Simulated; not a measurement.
# The substitutional impurity B_Si in SiC (F-43m) at charge +1

Aim: the structure, spin and electronic states of B_Si in SiC (F-43m) with charge +1. The model is a cell of 54 host atoms with 1 Si taken out and 1 B put in.

Method: plane-wave PAW DFT, r2SCAN; relaxation and single points of a defect supercell at fixed charge in a uniform background.

## Step 1: Starting point

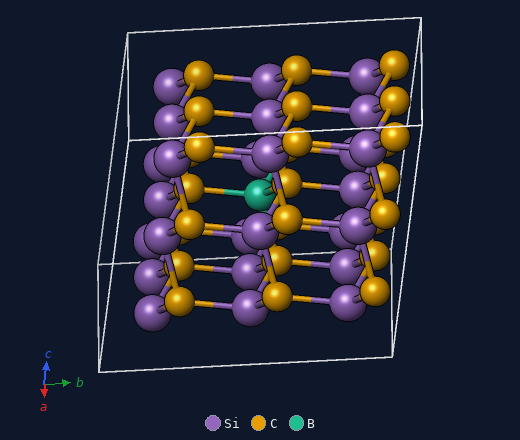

Start, viewed slightly off an axis; silicon purple, carbon orange, boron teal.

The cell holds 54 atoms: 26 Si, 27 C and 1 B. Cell: a = 9.242 Å, b = 9.242 Å, c = 9.242 Å, α = 60.0°, β = 60.0°, γ = 60.0°. It derives from SiC (space group F-43m). Nearest the centre at fractional (0.333, 0.667, 0.667): B35 at 0.00 Å, C30 at 1.89 Å, C34 at 1.89 Å, C36 at 1.89 Å, C18 at 1.89 Å, Si25 at 3.08 Å, Si23 at 3.08 Å, Si13 at 3.08 Å. The cell carries charge +1.

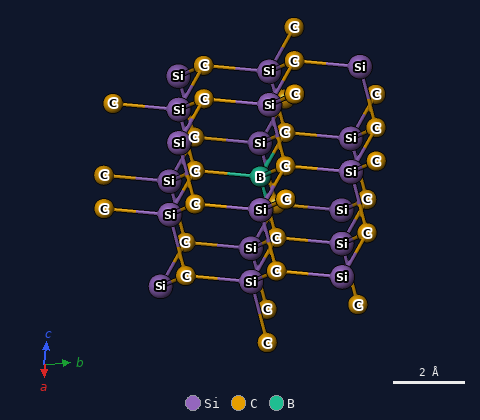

The atoms within 5 Å of the centre.

Structure file:

```xyz
54
Lattice="0.0000 6.5349 6.5349 6.5349 0.0000 6.5349 6.5349 6.5349 0.0000" Properties=species:S:1:pos:R:3 pbc="T T T"
Si    0.0000    0.0000    0.0000
C     1.0891    1.0891    1.0891
Si    2.1783    2.1783    0.0000
C     3.2674    3.2674    1.0891
Si    4.3566    4.3566    0.0000
C     5.4457    5.4457    1.0891
Si    2.1783    0.0000    2.1783
C     3.2674    1.0891    3.2674
Si    4.3566    2.1783    2.1783
C     5.4457    3.2674    3.2674
Si    6.5349    4.3566    2.1783
C     7.6240    5.4457    3.2674
Si    4.3566    0.0000    4.3566
C     5.4457    1.0891    5.4457
Si    6.5349    2.1783    4.3566
C     7.6240    3.2674    5.4457
Si    8.7132    4.3566    4.3566
C     9.8023    5.4457    5.4457
Si    0.0000    2.1783    2.1783
C     1.0891    3.2674    3.2674
Si    2.1783    4.3566    2.1783
C     3.2674    5.4457    3.2674
Si    4.3566    6.5349    2.1783
C     5.4457    7.6240    3.2674
Si    2.1783    2.1783    4.3566
C     3.2674    3.2674    5.4457
Si    4.3566    4.3566    4.3566
C     5.4457    5.4457    5.4457
Si    6.5349    6.5349    4.3566
C     7.6240    7.6240    5.4457
Si    4.3566    2.1783    6.5349
C     5.4457    3.2674    7.6240
Si    6.5349    4.3566    6.5349
C     7.6240    5.4457    7.6240
B     8.7132    6.5349    6.5349
C     9.8023    7.6240    7.6240
Si    0.0000    4.3566    4.3566
C     1.0891    5.4457    5.4457
Si    2.1783    6.5349    4.3566
C     3.2674    7.6240    5.4457
Si    4.3566    8.7132    4.3566
C     5.4457    9.8023    5.4457
Si    2.1783    4.3566    6.5349
C     3.2674    5.4457    7.6240
Si    4.3566    6.5349    6.5349
C     5.4457    7.6240    7.6240
Si    6.5349    8.7132    6.5349
C     7.6240    9.8023    7.6240
Si    4.3566    4.3566    8.7132
C     5.4457    5.4457    9.8023
Si    6.5349    6.5349    8.7132
C     7.6240    7.6240    9.8023
Si    8.7132    8.7132    8.7132
C     9.8023    9.8023    9.8023
```

Known beforehand: the electronic dielectric constant, 7.06, and the static one, 10.43, computed on the host (DFPT, PBEsol, on the r2SCAN cell), and a cell off the functional's own equilibrium shifts the ionic part.

The cell's shortest repeat is 9.2 Å.

Spin is on, and the cell's moment is fixed at 2 μB.

## Step 2: Relaxation, r2SCAN

Each atom starts 0.05 Å or so off its site in a random direction: a symmetric start keeps its symmetry, and would miss off-centre moves and Jahn–Teller distortions. Forces are taken on a 2×2×2 shifted mesh. The cell holds 1 electron fewer than the neutral one, with a uniform background that keeps it neutral on the whole. The moment is locked at 2 μB to get this spin state; other moments, where tried, are runs of their own.

The input, qp1_M2.relax/input.yaml:

```yaml
crystal:
  lattice:
    - [0.0, 2.17829624, 2.17829624]
    - [2.17829624, 0.0, 2.17829624]
    - [2.17829624, 2.17829624, 0.0]
  atoms:
    - { symbol: Si, position: [0.0, 0.0, 0.0] }
    - { symbol: C, position: [0.25, 0.25, 0.25] }
  supercell: [3, 3, 3]
  defects: [{ substitution: { at: 34, symbol: B } }]
total_charge: 1
basis:
  ecutwfc: 500
  xc_grid: 2
hamiltonian:
  xc: r2scan
  pseudopotentials: { kind: paw, paw: { folder: soft_1 } }
kpoints:
  mp_grid: { grid: [2, 2, 2], shift: [0.5, 0.5, 0.5] }
magnetization:
  spin_polarized: true
  initial_magnetization: 2
  spin_locking: { lock_magnetization: hard }
scf:
  occupations: { method: fixed }
  max_iter: 60
output:
  forces: true
  charged_corrections: { epsilon: 7.06, static_epsilon: 10.43 }
relax:
  f_tol: 0.02
  max_steps: 80
  random_displacement: { amplitude: 0.05, seed: 4578 }
checkpoint:
  write: "../qp1_M2.relax.run"
  compress: false
  write_wavefunctions: true
  write_every: 100000
```

On the command line:

```sh
$ dft run input.yaml --threads 4 --pin off --max-ram 7536MiB --backend cpu --events-out ev --progress --plain --runs-dir out
```

Numbers of over 12 decimals in the logs are rounded to 6 here.

Output:

```text
[... repeated set-up lines and file paths are left out, and long positions are rounded to six places ...]
Warning: This run holds its total moment fixed (magnetization.spin_locking.lock_magnetization: hard) and mixes its density by anderson or broyden (scf.mixing.algorithm, typed or taken by auto). [...]
Engine: dft, aarch64-unknown-linux-gnu
Pseudopotentials: kind: paw
Pseudopotential: Si, paw, valence charge 4, recommended cutoff 500 eV (meta_gga), soft_1/Si.paw
Pseudopotential: C, paw, valence charge 4, recommended cutoff 500 eV (meta_gga), soft_1/C.paw
Pseudopotential: B, paw, valence charge 3, recommended cutoff 500 eV (meta_gga), soft_1/B.paw
Functional definition: r2SCAN
  parameter k0 = 0.174
  parameter k1 = 0.065
  parameter a1 = 4.9479
  exchange = r2scan_x(k0 = k0, k1 = k1, a1 = a1)
  correlation = r2scan_c
Crystal: 54 atoms, lattice volume = 558.142 Å³
Basis set: ecut = 500 eV, 14163 PW (Γ), exchange–correlation on 144×144×144 points (8 copies of the dense FFT grid, shifted against one another)
Bands: 162, of which v1, the nominal top of the filled ones, is band 107 counted from 1 (106 counted from 0)
Symmetry: 1 space group operations
k-points: 4 of 8 (time reversal used)
Non-local potential: Si, projectors of the file, l = 0: 2, l = 1: 2, l = 2: 1
Non-local potential: C, projectors of the file, l = 0: 2, l = 1: 2, l = 2: 1
Non-local potential: B, projectors of the file, l = 0: 2, l = 1: 2, l = 2: 1
PAW form: soft (Blöchl's): semilocal exchange-correlation on the pseudo side does not see the compensation charge
PAW frozen core: Si, regenerated for the run's functional (the file was generated under x = pbe(κ = 0.804, μ = 0.219515), c = pbe(β = 0.066725))
PAW frozen core: C, regenerated for the run's functional (the file was generated under x = pbe(κ = 0.804, μ = 0.219515), c = pbe(β = 0.066725))
PAW frozen core: B, regenerated for the run's functional (the file was generated under x = pbe(κ = 0.804, μ = 0.219515), c = pbe(β = 0.066725))
PAW one-centre angular grid: Si, 302 points (default); XC on 160 Gauss nodes
PAW one-centre angular grid: C, 302 points (default); XC on 219 of its mesh's 2255 points in the sphere
PAW one-centre angular grid: B, 302 points (default); XC on 223 of its mesh's 2233 points in the sphere
Initial density: superposition of atomic densities (chi_scale 0.1, normalization cell)
Starting moments: Σ|m| = 2 μB on 54 of 54 sites
Initial wavefunctions: pseudopotential atomic-orbital guess
Functional: x = r2scan, c = r2scan; τ floored in thin density (d = 2e-4 eV/Å³)
SCF iter   1: F=—  HF=-23623.163652 eV  |F-HF|=—  |Δ(HF+E_count)|=         —  Δρ=7.26e-2 (↑7.26e-2 ↓7.00e-2)  dr2=1.40e2  dr2_τ=3.60e0  dr2_m=6.85e-2  M=2.000 μB ∫|m|=2.001 μB  β_m=1.20  ethr=3.10e-3  ⟨swp⟩=5.0  Hψ=4524  notcnv=0  defer=408
preconditioner: auto → Resta (q_TF=auto, 2.325 Å⁻¹)  ε∞=3.9  [insulator: Δε(μ)=0.149 eV  Ē_g=13.494 eV  n_scr=112 (ndim 8)  ℏωp=23.0 eV  f_vac=0.000  ε∞_Penn≈3.9]
spin=Collinear: Resta preconditioning applied to the charge; magnetization (m = ρ↑ − ρ↓) channel mixes plain (no charge-response kernel on spin).
SCF iter   2: F=—  HF=-23595.466681 eV  |F-HF|=—  |Δ(HF+E_count)|=    2.77e1  Δρ=4.19e-2 (↑4.19e-2 ↓4.12e-2)  dr2=4.60e1  dr2_τ=1.90e-1  dr2_m=2.23e-3  M=2.000 μB ∫|m|=2.178 μB  β_m=1.20  ethr=3.10e-3  ⟨swp⟩=3.0  Hψ=2257  notcnv=0  defer=420  κ⁻¹=1.0e0(r=1)
SCF iter   3: F=—  HF=-23586.918116 eV  |F-HF|=—  |Δ(HF+E_count)|=    8.55e0  Δρ=1.58e-2 (↑1.57e-2 ↓1.58e-2)  dr2=4.02e0  dr2_τ=1.79e-2  dr2_m=3.63e-3  M=2.000 μB ∫|m|=2.299 μB  β_m=1.20  ethr=3.10e-3  ⟨swp⟩=3.0  Hψ=1817  notcnv=0  defer=420  κ⁻¹=6.1e-2(r=2)
SCF iter   4: F=—  HF=-23587.267781 eV  |F-HF|=—  |Δ(HF+E_count)|=   3.50e-1  Δρ=1.05e-2 (↑1.05e-2 ↓1.04e-2)  dr2=1.43e0  dr2_τ=7.63e-3  dr2_m=4.65e-4  M=2.000 μB ∫|m|=2.247 μB  β_m=1.20  ethr=1.88e-3  ⟨swp⟩=2.5  Hψ=1775  notcnv=0  defer=418  κ⁻¹=4.9e-3(r=3)
SCF iter   5: F=—  HF=-23587.504962 eV  |F-HF|=—  |Δ(HF+E_count)|=   2.37e-1  Δρ=2.49e-3 (↑1.99e-3 ↓2.49e-3)  dr2=1.32e-1  dr2_τ=7.22e-4  dr2_m=1.40e-3  M=2.000 μB ∫|m|=2.196 μB  β_m=1.20  ethr=6.66e-4  ⟨swp⟩=3.0  Hψ=1638  notcnv=0  defer=420  κ⁻¹=2.0e-4(r=4)
SCF iter   6: F=—  HF=-23587.508295 eV  |F-HF|=—  |Δ(HF+E_count)|=   3.33e-3  Δρ=1.01e-3 (↑9.69e-4 ↓1.01e-3)  dr2=1.54e-2  dr2_τ=4.21e-4  dr2_m=1.19e-3  M=2.000 μB ∫|m|=2.203 μB  β_m=1.20  ethr=6.19e-5  ⟨swp⟩=2.9  Hψ=1588  notcnv=0  defer=424  κ⁻¹=1.1e-4(r=5)
SCF iter   7: F=—  HF=-23587.513936 eV  |F-HF|=—  |Δ(HF+E_count)|=   5.64e-3  Δρ=5.66e-4 (↑5.10e-4 ↓5.66e-4)  dr2=4.09e-3  dr2_τ=3.90e-5  dr2_m=7.24e-5  M=2.000 μB ∫|m|=2.200 μB  β_m=1.20  ethr=7.18e-6  ⟨swp⟩=2.2  Hψ=1682  notcnv=0  defer=424  κ⁻¹=2.4e-5(r=6)
SCF iter   8: F=—  HF=-23587.514436 eV  |F-HF|=—  |Δ(HF+E_count)|=   5.00e-4  Δρ=2.90e-4 (↑2.82e-4 ↓2.90e-4)  dr2=1.10e-3  dr2_τ=7.09e-6  dr2_m=8.98e-6  M=2.000 μB ∫|m|=2.203 μB  β_m=1.20  ethr=1.91e-6  ⟨swp⟩=2.2  Hψ=2071  notcnv=0  defer=424  κ⁻¹=7.7e-6(r=7)
SCF iter   9: F=—  HF=-23587.514851 eV  |F-HF|=—  |Δ(HF+E_count)|=   4.15e-4  Δρ=1.06e-4 (↑1.01e-4 ↓1.06e-4)  dr2=1.56e-4  dr2_τ=1.03e-6  dr2_m=2.21e-6  M=2.000 μB ∫|m|=2.205 μB  β_m=1.20  ethr=5.16e-7  ⟨swp⟩=2.6  Hψ=1855  notcnv=0  defer=424  κ⁻¹=8.7e-7(r=8)
SCF iter  10: F=—  HF=-23587.514923 eV  |F-HF|=—  |Δ(HF+E_count)|=   7.16e-5  Δρ=3.12e-5 (↑3.01e-5 ↓3.12e-5)  dr2=1.69e-5  dr2_τ=2.33e-7  dr2_m=5.61e-7  M=2.000 μB ∫|m|=2.202 μB  β_m=1.20  ethr=7.31e-8  ⟨swp⟩=2.5  Hψ=1831  notcnv=0  defer=424  κ⁻¹=9.1e-7(r=8)
SCF iter  11: F=—  HF=-23587.514926 eV  |F-HF|=—  |Δ(HF+E_count)|=   3.50e-6  Δρ=1.53e-5 (↑1.36e-5 ↓1.53e-5)  dr2=3.75e-6  dr2_τ=3.56e-8  dr2_m=1.12e-7  M=2.000 μB ∫|m|=2.202 μB  β_m=1.20  ethr=4.67e-9  ⟨swp⟩=4.0  Hψ=3397  notcnv=0  κ⁻¹=1.2e-6(r=8)
SCF iter  12: F=-23587.514926 eV  HF=-23587.514926 eV  |F-HF|=1.29e-7  |Δ(HF+E_count)|=   3.95e-7  Δρ=8.14e-6 (↑8.14e-6 ↓7.92e-6)  dr2=9.85e-7  dr2_τ=6.78e-9  dr2_m=8.37e-9  M=2.000 μB ∫|m|=2.203 μB  ethr=1.75e-9  ⟨swp⟩=3.0  Hψ=2916  notcnv=0
SCF 1 converged in 12 iterations: F = -23587.514926 eV  dr2 = 9.85e-7
  greatest PAW one-centre occupation: 0.666 electrons in one spin orbital (limit 2), on the C atom at site 23 (counted from 0), in its partial waves of l = 0
relax step   1: F+E_penalty+E_count = -23587.51492582 eV  Δ(F+E_penalty+E_count) = +0.000e0 eV  max|allowed force component| = 2.848e0 eV/Å  Δτ_max = 0.0000 Å  (12 SCF iters, dr2 threshold 1.00e-5 eV, accepted)
[... the SCF cycles and remarks between the steps are left out from here to the last step ...]
[...]
SCF iter   3: F=—  HF=-23589.555049 eV  |F-HF|=—  |Δ(HF+E_count)|=   5.60e-5  Δρ=4.69e-5 (↑4.69e-5 ↓4.01e-5)  dr2=3.62e-5  dr2_τ=1.03e-7  dr2_m=2.03e-7  M=2.000 μB ∫|m|=2.217 μB  β_m=1.20  ethr=9.31e-8  ⟨swp⟩=2.0  Hψ=1598  notcnv=0  defer=384  κ⁻¹=2.1e-1(r=2)
SCF iter   4: F=—  HF=-23589.554825 eV  |F-HF|=—  |Δ(HF+E_count)|=   2.24e-4  Δρ=1.55e-5 (↑1.55e-5 ↓1.50e-5)  dr2=4.60e-6  dr2_τ=2.01e-8  dr2_m=5.32e-8  M=2.000 μB ∫|m|=2.217 μB  β_m=1.20  ethr=1.69e-8  ⟨swp⟩=2.0  Hψ=1618  notcnv=0  defer=384  κ⁻¹=1.6e-2(r=3)
SCF iter   5: F=—  HF=-23589.554825 eV  |F-HF|=—  |Δ(HF+E_count)|=   1.73e-7  Δρ=6.39e-6 (↑5.28e-6 ↓6.39e-6)  dr2=4.27e-7  dr2_τ=3.99e-9  dr2_m=2.02e-8  M=2.000 μB ∫|m|=2.217 μB  β_m=1.20  ethr=2.15e-9  ⟨swp⟩=2.0  Hψ=1682  notcnv=0  defer=384  κ⁻¹=1.3e-3(r=4)
SCF iter   6: F=—  HF=-23589.554825 eV  |F-HF|=—  |Δ(HF+E_count)|=   1.35e-7  Δρ=3.52e-6 (↑3.52e-6 ↓3.51e-6)  dr2=1.63e-7  dr2_τ=7.43e-10  dr2_m=3.35e-10  M=2.000 μB ∫|m|=2.217 μB  β_m=1.20  ethr=4.67e-11  ⟨swp⟩=4.0  Hψ=3704  notcnv=0  κ⁻¹=3.1e-4(r=5)
SCF iter   7: F=—  HF=-23589.554825 eV  |F-HF|=—  |Δ(HF+E_count)|=   5.17e-8  Δρ=1.25e-6 (↑1.25e-6 ↓1.25e-6)  dr2=2.20e-8  dr2_τ=1.62e-10  dr2_m=4.94e-10  M=2.000 μB ∫|m|=2.217 μB  β_m=1.20  ethr=4.67e-11  ⟨swp⟩=4.0  Hψ=3335  notcnv=0  κ⁻¹=5.6e-5(r=6)
SCF iter   8: F=-23589.554825 eV  HF=-23589.554825 eV  |F-HF|=1.00e-9  |Δ(HF+E_count)|=   8.46e-9  Δρ=5.60e-7 (↑5.53e-7 ↓5.60e-7)  dr2=5.53e-9  dr2_τ=2.72e-11  dr2_m=4.93e-11  M=2.000 μB ∫|m|=2.217 μB  ethr=1.03e-11  ⟨swp⟩=3.0  Hψ=2770  notcnv=0
SCF 6 converged in 8 iterations: F = -23589.554825 eV  dr2 = 5.53e-9
relax step   6: F+E_penalty+E_count = -23589.55482485 eV  Δ(F+E_penalty+E_count) = -2.616e-4 eV  max|allowed force component| = 5.385e-3 eV/Å  Δτ_max = 0.0055 Å  (8 SCF iters, accepted)
NSCF: frozen V_eff on 4 k-points
the band table was solved once a step of the walk had ended and its energy, with any forces and stress, was formed, with the checks that follow a solve (7735 applications of the Hamiltonian). They found nothing against the state; [...]
iter 1 solved again at ethr=2.59e-12 eV; its pass at ethr=3.10e-3 eV (dr2=5.54e-9 eV) is discarded
SCF iter   1: F=—  HF=-23589.554825 eV  |F-HF|=—  |Δ(HF+E_count)|=         —  Δρ=5.61e-7 (↑5.53e-7 ↓5.61e-7)  dr2=5.54e-9  dr2_τ=2.73e-11  dr2_m=4.84e-11  M=2.000 μB ∫|m|=2.217 μB  β_m=1.20  ethr=2.59e-12  ⟨swp⟩=2.0  Hψ=4446  notcnv=0
SCF iter   2: F=-23589.554825 eV  HF=-23589.554825 eV  |F-HF|=9.39e-10  |Δ(HF+E_count)|=  7.82e-10  Δρ=4.05e-7 (↑4.02e-7 ↓4.05e-7)  dr2=2.87e-9  dr2_τ=1.05e-11  dr2_m=1.84e-12  M=2.000 μB ∫|m|=2.217 μB  ethr=2.59e-12  ⟨swp⟩=2.0  Hψ=2149  notcnv=0
SCF 7 converged in 2 iterations: F = -23589.554825 eV  dr2 = 2.87e-9
NSCF: frozen V_eff on 4 k-points
the band table was solved once a step of the walk had ended and its energy, with any forces and stress, was formed, with the checks that follow a solve (4819 applications of the Hamiltonian). They found nothing against the state; [...]
SCF converged after 2 iterations
Stability not checked: this state was not tested for a lower state beside it, because the mixer in use, unlike msr1, does not test its closes by its own steps (another_mixer; see scf.mixing.algorithm and scf.lower_state_search)
Magnetization: 2.0000 μB (108.0000 up, 106.0000 down)
Absolute magnetization: 2.2215 μB (∫|ρ↑−ρ↓|, with the PAW one-centre terms)
Spin contamination: 0.0030 ħ² per cell (⟨S²⟩ above its minimum at these occupations)
Per-site moments (μB) at R_I (Å): [(0.00101176, 0.777768), (0.027696, 0.777768), (0.00117758, 0.777627), [... 51 left out ...]
Free energy (F): -23589.554825 eV
Harris-Foulkes:  -23589.554825 eV  (|F-HF|=9.39e-10)
Internal energy: -23589.554825 eV  (E = F + TS)
E sigma→0 (E₀):  -23589.554825 eV
Fermi energy:    9.027712 (↑ 9.112720, ↓ 8.677161) eV
--- Per-component energies (eV) ---
  E_band       = 643.643853
  E_kinetic    = 3570.043014
  E_local      = -2565.726370  (includes V_loc(G=0)·N_el)
  E_nonlocal   = 1171.090198
  E_hartree    = 856.804348
  E_xc         = -2696.265620
  E_vxc        = -3141.192951  (∫ρ·V_xc dr)
  E_paw        = -16296.106525  (= ΣΔE_a)
  E_vpaw       = -250.891912  (= ΣTr[D̂ρ^β])
  E_aug_tail   = 0.000384  (compensation charges beyond the density's cutoff)
  E_vtau       = 146.712802  (kinetic-family band-sum trace: ∫τ·v_τ [+ j·A + Jᵃ·Aᵃ] dr)
  E_ewald      = -7626.719656
  E_core_change = -2.674598  (= ΣΔE_core)
  E_smearing   = -0.000000  (= −TS)
  E_closure    = -0.000000  (closes the sum)
  E_deformation_potential = 17.871328  (in the stress; not in F)
  Σ components = -23589.554825   (vs F -23589.554825, Δ=0.00e0)
--- Forces (eV/Å), atoms counted from 1 ---
  atom   1  Si     0.00116211     0.00073729     0.00180823
  atom   2  C     -0.00153308    -0.00045091    -0.00003808
  [... 2 atoms left out ...]
  atom   5  Si     0.00368376     0.00077102     0.00073771
  [... 7 atoms left out ...]
  atom  13  Si     0.00391270     0.00117450     0.00006666
  [... 4 atoms left out ...]
  atom  18  C     -0.00387098    -0.00147038     0.00044505
  [... 4 atoms left out ...]
  atom  23  Si    -0.00539034    -0.00099309    -0.00300969
  [... 6 atoms left out ...]
  atom  30  C      0.00051210    -0.00049614     0.00339978
  atom  31  Si    -0.00504153    -0.00255204    -0.00069289
  [... 2 atoms left out ...]
  atom  34  C      0.00138795     0.00073127    -0.00047470
  atom  35  B     -0.00194534    -0.00100773    -0.00260901
  atom  36  C      0.00478002     0.00380609     0.00468355
  [... 16 atoms left out ...]
  atom  53  Si     0.00176979    -0.00079427     0.00034253
  [... 1 atom left out ...]
  max |Σ_I F_I| component: 1.71e-3 eV/Å
--- Charged-cell corrections in eV (Makov–Payne, q = +1.000 e, ε = 10.430) ---
  F (periodic)     = -23589.554825  (uncorrected; the corrections below are reported, never added to it)
  E_corr1          = +0.242156  (monopole, q²α_M/2εL)
  F Makov-Payne    = -23589.312669  (F + E_corr1; no measured alignment; for a localised charge, not one spread in a band: unchecked)
  no potential alignment in this run, which stands beside a crystal: run the host's input off dft write-host-input, and read the two finished runs by dft place-levels (neither reads a slab, a wire or a sheet, whose cell leaves a vacuum)
--- Band table (eV; the first three rows and the last of 8) ---
  k-point 0 ↑: bands = ["-6.8217", "-5.7340", "-5.0595", "-5.0594", [... 154 left out ...] "17.6930", "17.7367", "18.1527", "18.1528"]
  k-point 1 ↑: bands = ["-6.4558", "-6.0877", "-5.7252", "-5.3891", [... 154 left out ...] "17.7668", "17.8402", "17.8669", "17.9508"]
  [... further k-points left out ...]
--- Relaxed structure (6 steps of the walk, 6 accepted, 0 SCFs on fresh bases) ---
  F+E_penalty+E_count = -23589.55482485 eV   max|allowed force component| = 5.385e-3 eV/Å
  atoms:
    - { symbol: Si, position: [-9.062612348953705e-5, -0.000205, 0.000381] }
    - { symbol: C, position: [0.083261, 0.083064, 0.083632] }
    [... 2 atoms left out ...]
    - { symbol: Si, position: [0.003408, -0.003566, 0.666842] }
    [... 7 atoms left out ...]
    - { symbol: Si, position: [0.003411, 0.666259, -0.002978] }
    [... 4 atoms left out ...]
    - { symbol: C, position: [0.098903, 0.744652, 0.745251] }
    [... 4 atoms left out ...]
    - { symbol: Si, position: [0.333177, -0.003609, 0.666820] }
    [... 6 atoms left out ...]
    - { symbol: C, position: [0.411598, 0.431936, 0.745241] }
    - { symbol: Si, position: [0.333178, 0.666239, -0.003025] }
    [... 2 atoms left out ...]
    - { symbol: C, position: [0.411607, 0.744648, 0.432531] }
    - { symbol: B, position: [0.332694, 0.665753, 0.666311] }
    - { symbol: C, position: [0.411860, 0.744913, 0.745502] }
    [... 16 atoms left out ...]
    - { symbol: Si, position: [0.663321, 0.666223, 0.666811] }
    [... 1 atom left out ...]
```

Elapsed: 6 min, on 4 threads of Arm Neoverse V1, shared host; peak memory 3.2 GiB; 24 min of CPU time.

(Part 1 of 2 ends here.)

[Logs are printed without paths, hosts, clocks, repeated set-up lines and the standing remarks that a program may print on its own settings, such as how far it seeks lower states.]

[Hosts, paths, dates, database ids (printed as entryN), source tags and the programs' standing remarks are cut or masked in the printed files.]

[A defect's name tells the site on which it was built; relaxed atoms can leave that site.]

[For some hosts the program warned that the k-mesh of the response run may be too coarse for force constants and the static dielectric constant; such warnings are not shown here.]
